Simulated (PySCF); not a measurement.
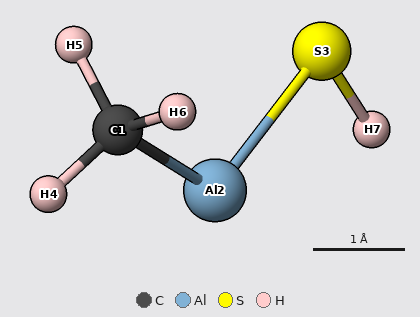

**Figure 1.** The structure (ball-and-stick view, seen at a tilt; atoms are numbered from 1 in the order of the input). Sticks mark near contacts. Bond lengths as drawn: Al–C 1.96 Å, Al–S 2.21 Å, C–H 1.09 to 1.10 Å and H–S 1.34 Å.

Run report: CH4AlS, energy and gradient calculation

- system: CH4AlS, multiplicity 2, SMILES [CH3][Al][SH]
- method: SVWN-RPA/STO-6G, UKS, SS(V)PE solvent chlorobenzene (PySCF 2.14.0)

The geometry comes from this level: PBE0-D4/def2-TZVP. Figures and captions count atoms from 1; the log counts them from 0 in places.

**The program's output**
```
PySCF version 2.14.0

[INPUT] num. atoms = 7
[INPUT] num. electrons = 39
[INPUT] charge = 0
[INPUT] spin (= nelec alpha-beta = 2S) = 1
[INPUT] symmetry False subgroup None
[INPUT] Mole.unit = angstrom
[INPUT] Symbol           X                Y                Z      unit          X                Y                Z       unit  Magmom
[INPUT]  1 C     -1.011400000000   0.583000000000  -0.368800000000 AA   -1.911269002385   1.101710330621  -0.696930994740 Bohr   0.0
[INPUT]  2 Al     0.014000000000  -0.910400000000   0.391000000000 AA    0.026456165744  -1.720406663804   0.738882914705 Bohr   0.0
[INPUT]  3 S      2.199200000000  -0.612300000000   0.442400000000 AA    4.155885693143  -1.157079306071   0.836014837508 Bohr   0.0
[INPUT]  4 H     -2.033800000000   0.306500000000  -0.631500000000 AA   -3.843324992140   0.579201057179  -1.193362047663 Bohr   0.0
[INPUT]  5 H     -0.508000000000   0.962400000000  -1.263500000000 AA   -0.959980871279   1.818672422281  -2.387668958388 Bohr   0.0
[INPUT]  6 H     -1.056800000000   1.397900000000   0.361400000000 AA   -1.997062568440   2.641648149529   0.682947021418 Bohr   0.0
[INPUT]  7 H      2.458000000000  -1.795100000000   1.023300000000 AA    4.644946814181  -3.392247366207   1.933756743267 Bohr   0.0

nuclear repulsion = 119.395172172345
number of shells = 17
number of NR pGTOs = 162
number of NR cGTOs = 27
basis = sto-6g
ecp = {}

******** <class 'pyscf.soscf.newton_ah.SecondOrderPCMDFUKS'> ********
method = SecondOrderPCMDFUKS
initial guess = minao
damping factor = 0.4
level_shift factor = 0
DIIS = <class 'pyscf.scf.diis.CDIIS'>
diis_start_cycle = 5
diis_space = 8
diis_damp = 0
SCF conv_tol = 1e-09
SCF conv_tol_grad = None
SCF max_cycles = 50
direct_scf = False
number electrons alpha = 20  beta = 19
XC library pyscf.dft.libxc version 7.0.0
    S. Lehtola, C. Steigemann, M. J.T. Oliveira, and M. A.L. Marques.,  SoftwareX 7, 1–5 (2018)
XC functionals = lda,vwn_rpa
    P. A. M. Dirac.,  Math. Proc. Cambridge Philos. Soc. 26, 376 (1930)
    F. Bloch.,  Z. Phys. 57, 545 (1929)
    S. H. Vosko, L. Wilk, and M. Nusair.,  Can. J. Phys. 58, 1200 (1980)
radial grids:
    Treutler-Ahlrichs [JCP 102, 346 (1995); DOI:10.1063/1.469408] (M4) radial grids

becke partition: Becke, JCP 88, 2547 (1988); DOI:10.1063/1.454033
pruning grids: <function nwchem_prune>
grids dens level: 5
symmetrized grids: False
atomic radii adjust function: <function treutler_atomic_radii_adjust>
small_rho_cutoff = 0
******** <class 'pyscf.solvent.pcm.PCM'> (In testing) ********

WARN: PCM is an experimental feature. It is still in testing.
Features and APIs may be changed in the future.

lebedev_order = 29 (302 grids per sphere)
eps = 5.6968
frozen = False
******** <class 'pyscf.solvent._attach_solvent.PCMDFUKS'> Newton solver flags ********
SCF tol = 1e-09
conv_tol_grad = None
max. SCF cycles = 50
direct_scf = False
max_cycle_inner = 12
max_stepsize = 0.05
ah_start_tol = 1e+09
ah_level_shift = 0
ah_conv_tol = 1e-12
ah_lindep = 1e-14
ah_start_cycle = 1
ah_max_cycle = 40
ah_grad_trust_region = 2.5
kf_interval = 4
kf_trust_region = 5
canonicalization = True
Set conv_tol_grad to 3.16228e-05
tot grids = 223240
PCM E_diel = -0.0240465900253984
  alpha nocc = 20  HOMO = -0.0489253015997792  LUMO = 0.0974284638632734
  beta  nocc = 19  HOMO = -0.213216687543478  LUMO = -0.0489253015997792

WARN: HOMO -0.0489253015997792 >= LUMO -0.0489253015997792

PCM E_diel = -0.016037805796477
Solvent Energy = -0.016037805796477
Initial guess E= -676.446733193931  |g|= 0.345289
PCM E_diel = -0.0038450758895307
PCM E_diel = -0.00501494947542274
PCM E_diel = -0.00475796518865921
Solvent Energy = -0.00475796518865921
macro= 0  E= -676.538853295929  delta_E= -0.0921201  |g|= 0.0439976  3 KF 10 JK
PCM E_diel = -0.00422630681282998
PCM E_diel = -0.00420610210970688
PCM E_diel = -0.00420326615648509
Solvent Energy = -0.00420326615648509
macro= 1  E= -676.539447631781  delta_E= -0.000594336  |g|= 9.19529e-05  3 KF 11 JK
PCM E_diel = -0.00420294345439745
Solvent Energy = -0.00420294345439745
macro= 2  E= -676.539447632047  delta_E= -2.658e-10  |g|= 1.37967e-05  1 KF 3 JK
Canonicalize SCF orbitals
macro X = 3  E=-676.539447632047  |g|= 1.37967e-05  total 8 KF 28 JK
converged SCF energy = -676.539447632047  <S^2> = 0.75109434  2S+1 = 2.001094
E(SVWN-RPA) = -676.539447632

******** <class 'pyscf.solvent.grad.pcm.PCMGradients'> for <class 'pyscf.soscf.newton_ah.SecondOrderPCMDFUKS'> ********
unit = Eh/Bohr
grid_response = False
--------------- SecondOrderPCMDFUKS (+PCM) gradients ---------------
         x                y                z
0 C    -0.0126280026     0.0053567042    -0.0049932590
1 Al    -0.0169678673    -0.0048636531     0.0009123414
2 S     0.0276973830    -0.0071130873     0.0056359229
3 H    -0.0003751643     0.0003770138     0.0002369376
4 H     0.0022003222    -0.0008003484    -0.0000503936
5 H     0.0007699398     0.0001033140     0.0015366384
6 H    -0.0006947831     0.0069397051    -0.0032811851
----------------------------------------------
**** SCF Summaries ****
Total Energy =                        -676.539447632046517
Nuclear Repulsion Energy =             119.395172172344800
One-electron Energy =                -1181.387400490215896
Two-electron Energy =                  385.456983629278909
Two-electron Coulomb Energy =          435.129940879199353
DFT Exchange-Correlation Energy =      -49.672957249920429
HOMO-LUMO gap [eV] =                     0.000000000000000
**** MO energy ****
                             alpha | beta                alpha | beta
MO #1   energy= -87.5103542977031  | -87.509535564268   occ= 1 | 1
MO #2   energy= -55.1282213244164  | -55.1221436642458  occ= 1 | 1
MO #3   energy= -9.65036950053319  | -9.64773843720248  occ= 1 | 1
MO #4   energy= -7.17345986016485  | -7.17226670013758  occ= 1 | 1
MO #5   energy= -5.29607280436388  | -5.29520624141948  occ= 1 | 1
MO #6   energy= -5.28635158399802  | -5.28385128717185  occ= 1 | 1
MO #7   energy= -5.27299447710852  | -5.27236235277867  occ= 1 | 1
MO #8   energy= -3.68095460627592  | -3.6738158052662   occ= 1 | 1
MO #9   energy= -2.27754509956514  | -2.27111616402923  occ= 1 | 1
MO #10  energy= -2.27398512090019  | -2.26602942575115  occ= 1 | 1
MO #11  energy= -2.27031078684025  | -2.26057973793287  occ= 1 | 1
MO #12  energy= -0.555809825017621 | -0.551885837679617 occ= 1 | 1
MO #13  energy= -0.543829402995906 | -0.54005153363148  occ= 1 | 1
MO #14  energy= -0.296886194116745 | -0.294235487132125 occ= 1 | 1
MO #15  energy= -0.292865987236945 | -0.290432770095266 occ= 1 | 1
MO #16  energy= -0.276710405426587 | -0.270521641833602 occ= 1 | 1
MO #17  energy= -0.213161464845545 | -0.200982229659409 occ= 1 | 1
MO #18  energy= -0.146464208132501 | -0.135649442985801 occ= 1 | 1
MO #19  energy= -0.0794125594647946 | -0.0761090451865743 occ= 1 | 1
MO #20  energy= -0.0126773354116631 | 0.035936208169221  occ= 1 | 0
MO #21  energy= 0.119903382059988  | 0.144373691863315  occ= 0 | 0
MO #22  energy= 0.251005092741195  | 0.253791275501375  occ= 0 | 0
MO #23  energy= 0.276390311399592  | 0.292036414260321  occ= 0 | 0
MO #24  energy= 0.37826292450585   | 0.400970818648754  occ= 0 | 0
MO #25  energy= 0.429159348536302  | 0.433144006526635  occ= 0 | 0
MO #26  energy= 0.442118121395357  | 0.447716146517627  occ= 0 | 0
MO #27  energy= 0.460280452504509  | 0.462572763079082  occ= 0 | 0

To work with the spin densities directly, `use mulliken_meta_spin()` only printing them here.

 ** Mulliken spin pop alpha/beta on meta-lowdin orthogonal AOs **
 ** Mulliken Spin Density (per AO)  **
spin_pop of  0 C 1s        0.00000
spin_pop of  0 C 2s        0.01917
spin_pop of  0 C 2px       0.01996
spin_pop of  0 C 2py       0.05954
spin_pop of  0 C 2pz       0.01607
spin_pop of  1 Al 1s        0.00000
spin_pop of  1 Al 2s        0.00003
spin_pop of  1 Al 3s        0.33961
spin_pop of  1 Al 2px      -0.00007
spin_pop of  1 Al 2py       0.00023
spin_pop of  1 Al 2pz      -0.00005
spin_pop of  1 Al 3px       0.05891
spin_pop of  1 Al 3py       0.30096
spin_pop of  1 Al 3pz       0.06513
spin_pop of  2 S 1s       -0.00000
spin_pop of  2 S 2s       -0.00000
spin_pop of  2 S 3s       -0.00078
spin_pop of  2 S 2px       0.00013
spin_pop of  2 S 2py       0.00001
spin_pop of  2 S 2pz      -0.00001
spin_pop of  2 S 3px       0.12464
spin_pop of  2 S 3py       0.00763
spin_pop of  2 S 3pz      -0.01062
spin_pop of  3 H 1s       -0.00291
spin_pop of  4 H 1s        0.00230
spin_pop of  5 H 1s       -0.00148
spin_pop of  6 H 1s        0.00161
 ** Mulliken Spin Density (per atom)  **
spin density of  0 C =      0.11475
spin density of  1 Al =      0.76475
spin density of  2 S =      0.12099
spin density of  3 H =     -0.00291
spin density of  4 H =      0.00230
spin density of  5 H =     -0.00148
spin density of  6 H =      0.00161
 ** Mulliken pop alpha/beta on meta-lowdin orthogonal AOs **
 ** Mulliken pop       alpha | beta **
pop of  0 C 1s        0.99980 | 0.99980
pop of  0 C 2s        0.54367 | 0.52450
pop of  0 C 2px       0.55458 | 0.53462
pop of  0 C 2py       0.60421 | 0.54467
pop of  0 C 2pz       0.53990 | 0.52383
pop of  1 Al 1s        1.00000 | 1.00000
pop of  1 Al 2s        0.99991 | 0.99989
pop of  1 Al 3s        0.85486 | 0.51525
pop of  1 Al 2px       0.99812 | 0.99819
pop of  1 Al 2py       0.99863 | 0.99840
pop of  1 Al 2pz       0.99849 | 0.99854
pop of  1 Al 3px       0.28556 | 0.22665
pop of  1 Al 3py       0.39276 | 0.09180
pop of  1 Al 3pz       0.15233 | 0.08720
pop of  2 S 1s        1.00000 | 1.00000
pop of  2 S 2s        0.99971 | 0.99971
pop of  2 S 3s        0.90397 | 0.90475
pop of  2 S 2px       0.99952 | 0.99940
pop of  2 S 2py       0.99939 | 0.99938
pop of  2 S 2pz       0.99978 | 0.99979
pop of  2 S 3px       0.74730 | 0.62265
pop of  2 S 3py       0.63005 | 0.62242
pop of  2 S 3pz       0.84924 | 0.85986
pop of  3 H 1s        0.47769 | 0.48060
pop of  4 H 1s        0.47920 | 0.47691
pop of  5 H 1s        0.47706 | 0.47854
pop of  6 H 1s        0.51427 | 0.51266
In total            20.00000 | 19.00000
 ** Mulliken atomic charges   ( Nelec_alpha | Nelec_beta ) **
charge of  0C =     -0.36957  (     3.24216      3.12741 )
charge of  1Al =      0.40344  (     6.68066      5.91591 )
charge of  2S =     -0.13694  (     8.12896      8.00797 )
charge of  3H =      0.04171  (     0.47769      0.48060 )
charge of  4H =      0.04389  (     0.47920      0.47691 )
charge of  5H =      0.04441  (     0.47706      0.47854 )
charge of  6H =     -0.02693  (     0.51427      0.51266 )
Dipole moment(X, Y, Z, Debye): -1.38325, -1.95497,  0.80217
```

The run was set up as follows.

**The input (run.py)**
```python
from pyscf import gto, dft, solvent

system = gto.Mole()
system.atom = [
    ('C', (-1.011400, 0.583000, -0.368800)),
    ('Al', (0.014000, -0.910400, 0.391000)),
    ('S', (2.199200, -0.612300, 0.442400)),
    ('H', (-2.033800, 0.306500, -0.631500)),
    ('H', (-0.508000, 0.962400, -1.263500)),
    ('H', (-1.056800, 1.397900, 0.361400)),
    ('H', (2.458000, -1.795100, 1.023300)),
]
system.charge = 0
system.basis = 'sto-6g'
system.max_memory = 1860
system.spin = 1
system.verbose = 4
system.build()

mf = dft.UKS(system, xc='lda,vwn_rpa')
mf = mf.density_fit(auxbasis='def2-universal-jkfit')
mf = mf.PCM()
mf.with_solvent.method = 'SS(V)PE'
mf.with_solvent.eps = 5.6968
mf.grids.level = 5
mf.damp = 0.4
mf.diis_start_cycle = 5
mf = mf.newton()
mf.kernel()

e_tot = mf.e_tot
print('E(%s) = %.9f' % ('SVWN-RPA', e_tot))
grad = mf.nuc_grad_method().kernel()
mf.analyze()
```

Launched with:
```bash
OMP_NUM_THREADS=1 python run.py
```

**Key numbers**

```json
{"quantity": "outcome", "value": "converged"}
{"quantity": "total energy", "value": "−676.539448 hartree"}
{"quantity": "solvation energy", "value": "−0.004203 hartree"}
{"quantity": "basis functions", "value": "27"}
{"quantity": "largest force", "value": "1.499 eV/Å"}
{"quantity": "⟨S²⟩", "value": "0.751"}
{"quantity": "dipole moment", "value": "2.53 D"}
{"quantity": "hardware", "value": "1 thread of Arm Neoverse V1, 24 GiB of memory available, shared host"}
{"quantity": "wall time", "value": "23 s"}
{"quantity": "peak memory", "value": "0.45 GiB"}
```

Settings noted for this run: tied set to false; fitting set to def2-universal-jkfit (from none); grid set to 5; damp set to 0.4. Also noted for this run: the logged alpha LUMO, the gap or both are in doubt.
